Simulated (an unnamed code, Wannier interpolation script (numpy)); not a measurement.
# AgI: Hall response under strain

How sensitive is the Hall response of AgI to the lattice?

Calculated with the unnamed code; LDA, plane waves, spinors with spin–orbit coupling; Wannier interpolation.

The database entry behind the starting cell differs from later determinations by our own check (about 0.3 % short), so it need not match the best structure at ambient conditions.

**1. Set-up**

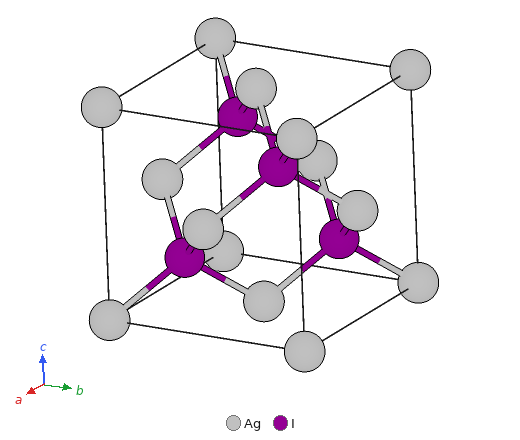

The starting structure, seen slightly off an axis (silver light grey, iodine purple). This picture shows the conventional cell, with its axes. Bonds to atoms that aren't drawn are left out. Some periodic images of atoms are drawn too.

The cell is taken from the Crystallography Open Database. 

**2. Self-consistent run, the unnamed code**

Without spin–orbit coupling the spin Hall conductivity of a non-magnetic crystal vanishes, so the run uses two-component states. It also sets the energy scale for the windows of the Wannier step. A path through the zone is solved too, as a test for the model.

Contents of input.yaml:

```yaml
crystal:
  lattice:
    - [0.0, 3.2365, 3.2365]
    - [3.2365, 0.0, 3.2365]
    - [3.2365, 3.2365, 0.0]
  atoms:
    - { symbol: Ag, position: [0.0, 0.0, 0.0] }
    - { symbol: I, position: [0.25, 0.25, 0.25] }
kpoints:
  mp_grid: { grid: [6, 6, 6] }
  band_path:
    path:
      - [0.0, 0.0, 0.0]
      - [-0.5, -0.5, 0.0]
      - [-0.375, -0.375, 0.25]
      - [-0.375, 0.0, 0.375]
      - [0.0, 0.0, 0.0]
      - [0.0, 0.0, 0.5]
    npoints: 15
scf:
  occupations: { method: fermi_dirac, width: 0.05 }
  n_extra_bands: 4
  max_iter: 120
hamiltonian:
  xc: lda
magnetization:
  noncollinear: true
  spin_orbit: true
output:
  write_bands: true
  eigenvalues: true
checkpoint:
  write: ck
```

The run is started by

```sh
dft run input.yaml --threads 2 --pin off --max-ram 5120MiB --backend cpu --events-out ev --progress --plain --runs-dir out
```

Numbers of over 12 decimals in the logs are rounded to 6 here.

Output:

```text
scf.n_extra_bands = 4 over 36 filled bands (N_el = 36.0): the run solves 40 bands
Engine: dft, aarch64-unknown-linux-gnu
Pseudopotentials: kind: paw_fr
Pseudopotential: Ag, paw_fr, valence charge 19, recommended cutoff 420 eV (normal), Ag.paw#standard-fr
Pseudopotential: I, paw_fr, valence charge 17, recommended cutoff 420 eV (normal), I.paw#standard-fr
Functional definition: SPW92
[...]
--- Band table (eV; the first three rows and the last of 16) ---
  k-point 0: bands = [... 32 lower, 6.8708, 6.8708, 6.8708, 6.8708, 7.6906, 7.6906, 12.0716, 12.0716]
  k-point 1: bands = [... 32 lower, 6.2788, 6.2788, 6.6299, 6.6944, 8.6450, 8.6450, 11.9654, 11.9654]
  k-point 2: bands = [... 32 lower, 5.8967, 5.8967, 6.2317, 6.3027, 9.1621, 9.1621, 12.6866, 12.6866]
  k-point 15: bands = [... 32 lower, 4.4628, 4.5170, 4.9749, 4.9893, 10.8004, 11.0106, 11.0257, 11.1063]
[key lines of the parts left out:]
SCF converged after 7 iterations
Magnetization: |M| = 0.0000 μB,  M = (+0.0000, +0.0000, +0.0000) μB
Free energy (F): -14819.468568 eV
Fermi energy:    7.299836 eV
```

Wall time 29 s (2 threads of Arm Neoverse N1, shared host); peak memory 0.51 GiB; 58 s of CPU time.

This step gave:

* Fermi energy: 7.300 eV
* gap, the smaller of mesh and path: 0.82 eV

The run, held to time reversal, converged; its Fermi energy lies at 7.30 eV on this program's zero.

**3. The Wannier set**

Hall sums need up to millions of k-points, far too many to solve directly. Wannier functions carry the Hamiltonian from a coarse mesh to any point. States in the frozen window are kept exactly on the mesh, and the wide outer window gives the s and p orbitals states to project on.

Trial orbitals: Ag 5s, Ag 4d, I 5s and I 5p (20 spinor functions). The windows are counted from 7.28 eV, midway between the highest filled and the lowest empty state of the run before: outer to 10.0 eV above it, frozen to 0.1 eV.

input.yaml, the sections that differ from step 2:

```yaml
kpoints:
  mp_grid: { grid: [6, 6, 6] }
checkpoint:
  read: ck
output:
  wannier:
    kmesh: [4, 4, 4]
    projections:
      - { species: Ag, l: s, shell: 5 }
      - { species: Ag, l: d, shell: 4 }
      - { species: I, l: s, shell: 5 }
      - { species: I, l: p, shell: 5 }
    seedname: w
    disentanglement: { window: [-6.46, 17.28], frozen_window: [-6.46, 7.34] }
# crystal, scf, hamiltonian, magnetization: as in step 2
```

Output:

```text
[...]
Crystal: 2 atoms, lattice volume = 67.804 Å³
Basis set: ecut = 420 eV, 1363 PW (Γ)
Bands: 40, of which v1, the nominal top of the filled ones, is band 36 counted from 1 (35 counted from 0)
Symmetry: 24 space group operations + 24 with time reversal
[...]
k-points: 16 of 216 (time reversal used)
Projection manifold: j_resolved (fully-relativistic pseudo-atomic orbitals)
[...]
--- Band table (eV; the first three rows and the last of 16) ---
  k-point 0: bands = [... 32 lower, 6.8708, 6.8708, 6.8708, 6.8708, 7.6906, 7.6906, 12.0716, 12.0716]
  k-point 1: bands = [... 32 lower, 6.2787, 6.2787, 6.6298, 6.6943, 8.6450, 8.6450, 11.9654, 11.9654]
  k-point 2: bands = [... 32 lower, 5.8967, 5.8967, 6.2316, 6.3026, 9.1621, 9.1621, 12.6866, 12.6866]
  k-point 15: bands = [... 32 lower, 4.4628, 4.5170, 4.9749, 4.9892, 10.8004, 11.0106, 11.0257, 11.1062]
[key lines of the parts left out:]
SCF converged after 3 iterations
Magnetization: |M| = 0.0000 μB,  M = (+0.0000, +0.0000, +0.0000) μB
Free energy (F): -14819.468568 eV
Fermi energy:    7.299827 eV
```

Elapsed: 24 s, on 2 threads; peak memory 0.53 GiB; 46 s of CPU time.

The run wrote the overlaps, projections and energies for the next step.

**4. Sums over the zone**

The spin Berry curvature peaks sharply where spin–orbit coupling splits states near the Fermi energy, so the sum is repeated on finer meshes, and a temperature smooths the occupation step.

A script picks the subspace from the projections, lowers the spread by a short descent, and takes spin and orbital operators from the orthonormalised projections. Pairs of states closer than 0.02 eV are damped in the spin and orbital sums (the key broadening serves the optics alone). Meshes are rounded to multiples of the Wannier mesh, and the results are averaged over the point group, which imposes its zeros and equalities. The tops of the windows are set anew from the energies on the Wannier mesh. 

Contents of berry.in:

```
seed = w
model = projections
fermi_energy = 7.28069
temperature = 300
threads = 2
meshes = 28 28 28  56 56 56  84 84 84
reduce_mesh = true
outer_window = -6.46 15.89
frozen_window = -6.46 7.59
subspace_iterations = 15
spread_steps = 150
start = atomic
broadening = 0.05
plane = -0.5 -0.5 -0.0  1 0 0  0 1 0
plane_points = 61
bands_file = bands.tsv
path = 0 0 0  -0.5 -0.5 0  -0.375 -0.375 0.25  -0.375 0 0.375  0 0 0  0 0 0.5
check_window = 0.72
```

The run is started by

```sh
python berry.py berry.in
```

Output:

```text
Wannier interpolation of Berry-phase quantities

 bands 50, functions 20, k-points 64 (4 4 4), neighbours 8
 states in the outer window: 24 to 31; frozen: 18 to 18
 subspace: Omega_I = 22.6338 A^2 after 15 iterations; least singular value of the projections 4.95e-01; spread descent 13 steps; share on the trial orbitals 0.9925
 total spread 28.4124 A^2
   n      centre (A)                     spread (A^2)
   1    0.0000    0.0000    0.0000     2.7662
   2    0.0000    0.0000    0.0000     2.7662
   3    0.0000    0.0000    0.0000     0.7384
   4    0.0000    0.0000    0.0000     0.7384
   5    0.0000    0.0000    0.0000     0.7649
   6    0.0000    0.0000    0.0000     0.7649
[...]
sums are averaged over 48 operations of the point group (24 with time reversal)

 bands on the path within 0.72 eV of the Fermi level: miss against the run's own, r.m.s. 133.8 meV, largest 409 meV (103 levels)
 model ready after 2 s

 anomalous Hall conductivity at the Fermi level (S/cm)
   mesh            T = 0: yz          zx          xy    |  T: yz          zx          xy       seconds   points summed
   28   28   28          0.0         0.0         0.0  |         0.0         0.0         0.0      15.3     21952
   56   56   56          0.0         0.0         0.0  |         0.0         0.0         0.0       4.8      6656
   84   84   84          0.0         0.0         0.0  |         0.0         0.0         0.0      12.9     18304
 mesh 28 28 28: spin Hall z:xy x:yz y:zx     -11.6     -11.6     -11.6; orbital     -91.3     -91.3     -91.3; Nernst   0.000   0.000   0.000
 mesh 56 56 56: spin Hall z:xy x:yz y:zx     -11.6     -11.6     -11.6; orbital     -91.3     -91.3     -91.3; Nernst   0.000   0.000   0.000
 mesh 84 84 84: spin Hall z:xy x:yz y:zx     -11.6     -11.6     -11.6; orbital     -91.3     -91.3     -91.3; Nernst   0.000   0.000   0.000
 largest part removed by the averaging on the shifted mesh 28 28 28 (noise of model and mesh): ahc 0, shc 0, ohc 0

 at the Fermi level, T = 300 K: states below 18.000, density of states 0.000 /eV a cell
[...]
plasma energies xx yy zz (eV):    0.000    0.000    0.000
[...]
spin Hall conductivity ((hbar/e) S/cm); rows current, columns field
   x         0.0        0.0        0.0
             0.0        0.0      -11.6
             0.0       11.6        0.0
   y         0.0        0.0       11.6
             0.0        0.0        0.0
           -11.6        0.0        0.0
   z         0.0      -11.6        0.0
            11.6        0.0        0.0
             0.0        0.0        0.0
 orbital (atom-centred) Hall conductivity ((hbar/e) S/cm); rows current, columns field
   x         0.0        0.0        0.0
             0.0        0.0      -91.3
             0.0       91.3        0.0
   y         0.0        0.0       91.3
             0.0        0.0        0.0
           -91.3        0.0        0.0
   z         0.0      -91.3        0.0
            91.3        0.0        0.0
             0.0        0.0        0.0
[...]
curvature map on 61 x 61 points: largest |Omega| x y z (A^2)        1.2        1.2        0.0

 done after 38 s
```

Run time: 38 s. Hardware: 2 threads; peak memory 0.15 GiB; 71 s of CPU time.

The model misses the run's bands near the Fermi energy by more than 50 meV r.m.s. or 400 meV, so its sums are not taken as properties.

This step gave:

* least singular value of the projections: 0.4950
* miss along the path near the Fermi energy, r.m.s.: 0.1338 eV
* miss along the path near the Fermi energy, largest: 0.4090 eV

**5. Self-consistent run, the unnamed code**

The cell is changed (axial strain +0.040, counted from the unstrained cell), and the chain is run anew.

The cell differs from the one that the last finished run ended in (a 4.577 → 4.626 Å, b 4.577 → 4.488 Å, c 4.577 → 4.626 Å, α 60.0 → 61.0°, β 60.0 → 58.0°, γ 60.0 → 61.0°).

input.yaml, the sections that differ from step 3:

```yaml
crystal:
  lattice:
    - [0.0, 3.36596, 3.17364936]
    - [3.17364936, 0.0, 3.17364936]
    - [3.17364936, 3.36596, 0.0]
  atoms:
    - { symbol: Ag, position: [0.0, 0.0, 0.0] }
    - { symbol: I, position: [0.25, 0.25, 0.25] }
kpoints:
  mp_grid: { grid: [6, 6, 6] }
  band_path:
    path:
      - [0.0, 0.0, 0.0]
      - [0.5, 0.5, 0.0]
      - [0.75, 0.5, 0.25]
      - [0.5, 0.0, 0.0]
      - [0.0, 0.0, 0.0]
      - [0.5, 0.0, 0.5]
    npoints: 15
output:
  write_bands: true
  eigenvalues: true
checkpoint:
  write: ck
# scf, hamiltonian, magnetization: as in step 3
```

The run is started by

```sh
dft run input.yaml --threads 2 --pin off --max-ram 5120MiB --backend cpu --events-out ev --progress --plain --runs-dir out
```

Output:

```text
[...]
Crystal: 2 atoms, lattice volume = 67.804 Å³
Basis set: ecut = 420 eV, 1339 PW (Γ)
Bands: 40, of which v1, the nominal top of the filled ones, is band 36 counted from 1 (35 counted from 0)
Symmetry: 8 space group operations + 8 with time reversal
[...]
k-points: 30 of 216 (time reversal used)
Projection manifold: j_resolved (fully-relativistic pseudo-atomic orbitals)
[...]
--- Band table (eV; the first three rows and the last of 30) ---
  k-point 0: bands = [... 32 lower, 6.8188, 6.8188, 6.9023, 6.9023, 7.6813, 7.6813, 12.0839, 12.0839]
  k-point 1: bands = [... 32 lower, 6.2407, 6.2901, 6.6256, 6.6917, 8.6363, 8.6413, 11.9156, 11.9693]
  k-point 2: bands = [... 32 lower, 5.8757, 5.8913, 6.2363, 6.3068, 9.1479, 9.1495, 12.4815, 12.4860]
  k-point 29: bands = [... 32 lower, 4.6450, 4.6450, 5.0861, 5.0861, 10.1344, 10.1344, 10.5906, 10.5906]
[key lines of the parts left out:]
SCF converged after 7 iterations
Magnetization: |M| = 0.0000 μB,  M = (+0.0000, +0.0000, +0.0000) μB
Free energy (F): -14819.463513 eV
Fermi energy:    7.297629 eV
```

Run time: 37 s. Hardware: 2 threads; peak memory 0.54 GiB.

Numbers from this step:

```yaml
fermi_energy: 7.298 eV
gap_the_smaller_of_mesh_and_path: 0.779 eV
```

The run, held to time reversal, converged; its Fermi energy lies at 7.30 eV on this program's zero.

**6. Wannier functions**

The Wannier step is made anew for this run.

Trial orbitals: Ag 5s, Ag 4d, I 5s and I 5p (20 spinor functions). The windows are counted from the Fermi energy of the run before: outer to 10.0 eV above it, frozen to 0.0 eV.

input.yaml, the sections that differ from step 5:

```yaml
kpoints:
  mp_grid: { grid: [6, 6, 6] }
checkpoint:
  read: ck
output:
  wannier:
    kmesh: [4, 4, 4]
    projections:
      - { species: Ag, l: s, shell: 5 }
      - { species: Ag, l: d, shell: 4 }
      - { species: I, l: s, shell: 5 }
      - { species: I, l: p, shell: 5 }
    seedname: w
    disentanglement: { window: [-6.46, 17.29], frozen_window: [-6.46, 7.33] }
# crystal, scf, hamiltonian, magnetization: as in step 5
```

Output:

```text
[...]
Crystal: 2 atoms, lattice volume = 67.804 Å³
Basis set: ecut = 420 eV, 1339 PW (Γ)
Bands: 40, of which v1, the nominal top of the filled ones, is band 36 counted from 1 (35 counted from 0)
Symmetry: 8 space group operations + 8 with time reversal
[...]
k-points: 30 of 216 (time reversal used)
Projection manifold: j_resolved (fully-relativistic pseudo-atomic orbitals)
[...]
--- Band table (eV; the first three rows and the last of 30) ---
  k-point 0: bands = [... 32 lower, 6.8188, 6.8188, 6.9022, 6.9022, 7.6813, 7.6813, 12.0839, 12.0839]
  k-point 1: bands = [... 32 lower, 6.2406, 6.2900, 6.6255, 6.6916, 8.6363, 8.6413, 11.9156, 11.9693]
  k-point 2: bands = [... 32 lower, 5.8756, 5.8912, 6.2362, 6.3068, 9.1479, 9.1495, 12.4815, 12.4860]
  k-point 29: bands = [... 32 lower, 4.6450, 4.6450, 5.0860, 5.0860, 10.1344, 10.1344, 10.5906, 10.5906]
[key lines of the parts left out:]
SCF converged after 3 iterations
Magnetization: |M| = 0.0000 μB,  M = (+0.0000, +0.0000, +0.0000) μB
Free energy (F): -14819.463513 eV
Fermi energy:    7.297587 eV
```

The job ended after 38 s (2 threads; peak memory 0.54 GiB; 74 s of CPU time).

The run wrote the overlaps, projections and energies for the next step.

**7. Berry-phase sums**

The script again builds its own model from the overlaps and sums it.

Contents of berry.in:

```
seed = w
model = projections
fermi_energy = 7.29176
temperature = 300
threads = 2
meshes = 28 28 28  56 56 56  84 84 84
reduce_mesh = true
outer_window = -6.46 17.18
frozen_window = -6.46 7.58
subspace_iterations = 15
spread_steps = 150
start = atomic
broadening = 0.05
plane = -0.0 -0.5 -0.5  0 1 0  0 0 1
plane_points = 61
bands_file = bands.tsv
path = 0 0 0  0.5 0.5 0  0.75 0.5 0.25  0.5 -0 0  0 0 0  0.5 0 0.5
check_window = 0.69
```

The run is started by

```sh
python berry.py berry.in
```

Output:

```text
Wannier interpolation of Berry-phase quantities

 bands 52, functions 20, k-points 64 (4 4 4), neighbours 10
 states in the outer window: 28 to 32; frozen: 18 to 18
 subspace: Omega_I = 22.5485 A^2 after 15 iterations; least singular value of the projections 4.94e-01; spread descent 13 steps; share on the trial orbitals 0.9922
 total spread 28.2910 A^2
   n      centre (A)                     spread (A^2)
   1    0.0000    0.0000    0.0000     2.7346
   2    0.0000    0.0000    0.0000     2.7346
   3    0.0000    0.0000    0.0000     0.7375
   4    0.0000    0.0000    0.0000     0.7375
   5    0.0000    0.0000    0.0000     0.7615
   6    0.0000    0.0000    0.0000     0.7615
[...]
sums are averaged over 16 operations of the point group (8 with time reversal)

 bands on the path within 0.69 eV of the Fermi level: miss against the run's own, r.m.s. 132.5 meV, largest 386 meV (92 levels)
 model ready after 3 s

 anomalous Hall conductivity at the Fermi level (S/cm)
   mesh            T = 0: yz          zx          xy    |  T: yz          zx          xy       seconds   points summed
   28   28   28          0.0         0.0         0.0  |         0.0         0.0         0.0      15.0     21952
   56   56   56          0.0         0.0         0.0  |         0.0         0.0         0.0      10.7     15616
   84   84   84          0.0         0.0         0.0  |         0.0         0.0         0.0      32.0     46464
 mesh 28 28 28: spin Hall z:xy x:yz y:zx     -12.4     -12.5     -12.1; orbital     -74.7    -106.9     -93.4; Nernst   0.000   0.000   0.000
 mesh 56 56 56: spin Hall z:xy x:yz y:zx     -12.4     -12.5     -12.1; orbital     -74.7    -106.9     -93.4; Nernst   0.000   0.000   0.000
 mesh 84 84 84: spin Hall z:xy x:yz y:zx     -12.4     -12.5     -12.1; orbital     -74.7    -106.9     -93.4; Nernst   0.000   0.000   0.000
 largest part removed by the averaging on the shifted mesh 28 28 28 (noise of model and mesh): ahc 0, shc 0, ohc 0

 at the Fermi level, T = 300 K: states below 18.000, density of states 0.000 /eV a cell
[...]
plasma energies xx yy zz (eV):    0.000    0.000    0.000
[...]
spin Hall conductivity ((hbar/e) S/cm); rows current, columns field
   x         0.0        0.0        0.0
             0.0        0.0      -12.5
             0.0       12.4        0.0
   y         0.0        0.0       12.1
             0.0        0.0        0.0
           -12.1        0.0        0.0
   z         0.0      -12.4        0.0
            12.5        0.0        0.0
             0.0        0.0        0.0
 orbital (atom-centred) Hall conductivity ((hbar/e) S/cm); rows current, columns field
   x         0.0        0.0        0.0
             0.0        0.0     -106.9
             0.0       74.7        0.0
   y         0.0        0.0       93.4
             0.0        0.0        0.0
           -93.4        0.0        0.0
   z         0.0      -74.7        0.0
           106.9        0.0        0.0
             0.0        0.0        0.0
[...]
curvature map on 61 x 61 points: largest |Omega| x y z (A^2)        1.2        1.5        1.0

 done after 62 s
```

The job ended after 63 s (2 threads; peak memory 0.18 GiB).

The model misses the run's bands near the Fermi energy by more than 50 meV r.m.s. or 400 meV, so its sums are not taken as properties.

This step gave:

- least singular value of the projections: 0.4944
- miss along the path near the Fermi energy, r.m.s.: 0.1325 eV
- miss along the path near the Fermi energy, largest: 0.3860 eV

**8. SCF on spinors, the unnamed code**

The cell is changed (volume strain -0.060, counted from the unstrained cell), and the chain is run anew.

The cell differs from the one that the last finished run ended in (a 4.626 → 4.484 Å, c 4.626 → 4.484 Å, α 61.0 → 60.0°, β 58.0 → 60.0°, γ 61.0 → 60.0°; other edges change by under 0.2 %).

input.yaml, the sections that differ from step 6:

```yaml
crystal:
  lattice:
    - [0.0, 3.17043044, 3.17043044]
    - [3.17043044, 0.0, 3.17043044]
    - [3.17043044, 3.17043044, 0.0]
  atoms:
    - { symbol: Ag, position: [0.0, 0.0, 0.0] }
    - { symbol: I, position: [0.25, 0.25, 0.25] }
kpoints:
  mp_grid: { grid: [6, 6, 6] }
  band_path:
    path:
      - [0.0, 0.0, 0.0]
      - [-0.5, -0.5, 0.0]
      - [-0.375, -0.375, 0.25]
      - [-0.375, 0.0, 0.375]
      - [0.0, 0.0, 0.0]
      - [0.0, 0.0, 0.5]
    npoints: 15
output:
  write_bands: true
  eigenvalues: true
checkpoint:
  write: ck
# scf, hamiltonian, magnetization: as in step 6
```

The run is started by

```sh
dft run input.yaml --threads 2 --pin off --max-ram 5120MiB --backend cpu --events-out ev --progress --plain --runs-dir out
```

Output:

```text
[...]
Crystal: 2 atoms, lattice volume = 63.736 Å³
Basis set: ecut = 420 eV, 1243 PW (Γ)
Bands: 40, of which v1, the nominal top of the filled ones, is band 36 counted from 1 (35 counted from 0)
Symmetry: 24 space group operations + 24 with time reversal
[...]
k-points: 16 of 216 (time reversal used)
Projection manifold: j_resolved (fully-relativistic pseudo-atomic orbitals)
[...]
--- Band table (eV; the first three rows and the last of 16) ---
  k-point 0: bands = [... 32 lower, 7.8350, 7.8350, 7.8350, 7.8350, 8.6561, 8.6561, 12.9191, 12.9191]
  k-point 1: bands = [... 32 lower, 7.2041, 7.2041, 7.5653, 7.6331, 9.6431, 9.6431, 12.8613, 12.8613]
  k-point 2: bands = [... 32 lower, 6.7796, 6.7796, 7.1202, 7.1942, 10.1114, 10.1114, 13.6002, 13.6002]
  k-point 15: bands = [... 32 lower, 5.1674, 5.2191, 5.7314, 5.7454, 11.7664, 11.8706, 11.9577, 12.1327]
[key lines of the parts left out:]
SCF converged after 7 iterations
Magnetization: |M| = 0.0000 μB,  M = (+0.0000, +0.0000, +0.0000) μB
Free energy (F): -14819.494061 eV
Fermi energy:    8.263966 eV
```

Run time: 28 s. Hardware: 2 threads; peak memory 0.49 GiB; 56 s of CPU time.

Read from the output:

- Fermi energy: 8.264 eV
- gap, the smaller of mesh and path: 0.821 eV

The run, held to time reversal, converged; its Fermi energy lies at 8.26 eV on this program's zero.

(Part 1 of 2 ends here.)

[Logs and program files are shortened in this print: banners, set-up blocks, solver, clock and traceback lines can be left out without a mark of their own.]

[Logs are printed without paths, hosts, clocks, repeated set-up lines and the standing remarks that a program may print on its own settings, such as how far it seeks lower states.]

[Hosts, paths, dates, database ids (printed as entryN), source tags and the programs' standing remarks are cut or masked in the printed files.]

[Where a cell is said to come from a database of computed structures, the database is the Materials Project.]

[Lattice constants of own cells that a recipe calls measured were typed without a cited source.]
